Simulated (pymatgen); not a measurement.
# Rb₂KGaF₆ seen with X-rays and with neutrons

Rb₂KGaF₆ (space group Fm3̄m, No. 225); a = 8.757 Å (computed by DFT). The two patterns below are simulations from the same structure, for X-rays of 0.1173 Å and neutrons of 1 Å (without magnetic scattering). The axis Q = 4π sin θ/λ doesn’t depend on the wavelength, so lines of the same planes stand at the same place.

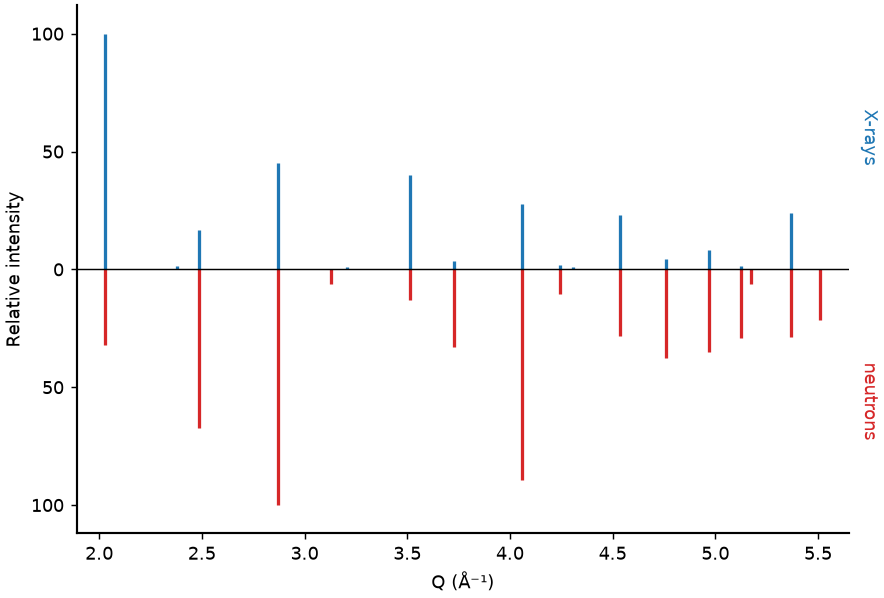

In the range that both cover, (220) (d = 3.096 Å) is the strongest line with X-rays and (400) (d = 2.189 Å) with neutrons. (440) goes from 28 % with X-rays to 89 % with neutrons. (220) goes from 100 % with X-rays to 32 % with neutrons. X-rays scatter from electrons, so Rb with 37 of them outweighs F with 9, and the atoms' scattering falls off towards high Q. Neutrons scatter from nuclei, without such a fall-off, and with scattering lengths that have nothing to do with the number of electrons: 7.1 fm for Rb, 7.3 fm for Ga, 3.7 fm for K and 5.7 fm for F. The X-ray pattern was computed with B factors of 0.6 to 1.0 Å², the neutron pattern with the atoms at rest. Both patterns are scaled to their strongest line in the range shown, and some weak lines are left out. The structure is taken as given: this run doesn't tell whether it is the form that the compound takes at room conditions.

Run times and hardware (pymatgen, KRb2GaF6), all on 1 thread of Arm Neoverse V1, shared host:

| run | wall time |
| --- | --- |
| X-ray powder pattern | 1.7 s |
| neutron powder pattern | 2.1 s |
